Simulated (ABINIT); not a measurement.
# CdI2 (P-3m1): refractive index against wavelength

The refractive index of CdI2 (P-3m1) along x below the direct gap (2.62 eV on the mesh) is read from one computed spectrum, n = √(Re ε). x, y and z are the Cartesian axes of the input cell.

Cell: a, b, c = 4.244, 4.244, 6.859 Å (primitive vectors), 3 atoms.

Method: ABINIT 10.8.3, PBE, independent particles, k-mesh 9×9×5, Lorentzian half width 0.05 eV.

Launch of the response step: `optic optic.abi`. The run took 7.2 min, its band step included, on 4 threads of Intel(R) Xeon(R) Platinum 8488C (Sapphire Rapids), with other jobs on the host.

```
wavelength (nm)  photon energy E (eV)       n
           3000                 0.413  2.4625
           2000                 0.620  2.4712
           1550                 0.800  2.4819
           1310                 0.946  2.4929
           1064                 1.165  2.5136
            850                 1.459  2.5506
            700                 1.771       ?
```

In the single-oscillator model n² − 1 = E₀E_d/(E₀² − E²), so 1/(n² − 1) = E₀/E_d − E²/(E₀E_d) is linear in E².

Working, on the rows shown:

| x = E² (eV²) | y = 1/(n² − 1) |
| --- | --- |
| 0.170801 | 0.197476 |
| 0.384302 | 0.195816 |
| 0.639837 | 0.193805 |
| 0.895757 | 0.191771 |
| 1.35784 | 0.188034 |
| 2.12762 | 0.181635 |

Means: x̄ = 0.92936, ȳ = 0.19142. Σ(x − x̄)(y − ȳ) = -0.02087, Σ(x − x̄)² = 2.577. Slope = -0.02087 / 2.577 = -0.008098; intercept = ȳ − slope · x̄ = 0.19895. Turned back into n, the line misses the rows shown by at most 0.0005.

Q: Predict the last column of the withheld row from the fit.

A: At x = 3.1372 the line gives y = 0.17354, that is 2.6004. The run gave 2.6049, so the extrapolation is off by 0.0045, 3 % of the range in the table.

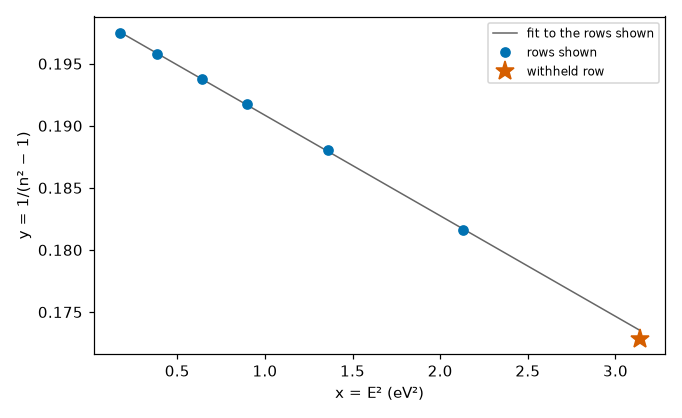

Refitted with all rows, the slope is -0.008294 and the intercept 0.19909. These give E₀ = √(intercept/−slope) = 4.90 eV and E_d = E₀/intercept = 24.6 eV; E₀ is 1.9 times the direct gap. The electronic limit at long wavelengths, without lattice vibrations, is n = √(1 + 1/intercept) = 2.454. The cell comes from an older database entry, whose edges can be off by a per cent or so. Excitons are left out and so are local fields; PBE gaps are as a rule too small. The values come from a sum over the points of one k-mesh and carry its error, which grows as the direct gap shrinks. Spin-orbit coupling is left out.

[Logs are printed without paths, hosts, clocks, repeated set-up lines and the standing remarks that a program may print on its own settings, such as how far it seeks lower states.]
